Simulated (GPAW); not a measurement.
# The B K absorption edge of BAs

BAs in the cubic space group F4̄3m, a = 4.777 Å. The absorbing B atom has four As at 2.07 Å as nearest neighbours. GPAW gave the spectrum, with PBE and dipole transitions into the empty bands. One of the 12 atoms of the repeated cell carries a full core hole. Each line is drawn as a Gaussian of 0.9 eV full width that widens to 3.5 eV at 25 eV.

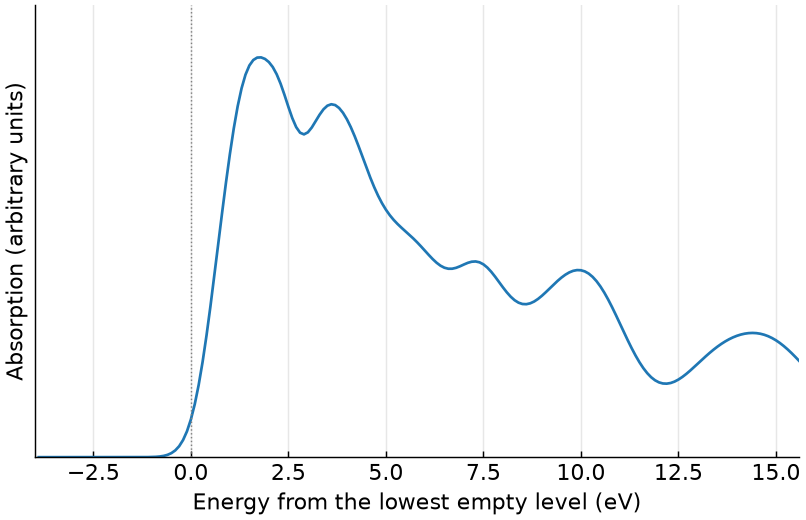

**At what energy does the curve first reach half of its greatest height?** At about 0.7 eV.

**Where does the second highest maximum lie, and how high is it beside the highest?** At 3.6 eV, with 88 % of the height.

**Which states does this edge probe?** The curve maps the empty p states around the B atom, as the electron comes from a 1s level.

**At what energy does the absorption peak in the range shown?** 1.8 eV above the lowest empty level.

The cell is small for a core hole: its images are 5.9 Å away. Part of the fall towards the end of the range may be lost weight, since the method's partial waves grow incomplete there.

Values given without a source come from calculations.

What the underlying runs cost (GPAW, PBE, BAs, cutoff 430 eV), all on 4 MPI ranks of Intel Xeon Platinum 8581C at 2.10GHz (Emerald Rapids), shared host:

| run | atoms | k-mesh | spectrum's k-mesh | empty bands | core hole | wall time |
| --- | --- | --- | --- | --- | --- | --- |
| SCF | 2 | 9×9×9 | – | – | – | 4.4 s |
| core-level spectrum | 12 | 4×3×4 | 5×5×5 | 100 | FCH | 55 s |
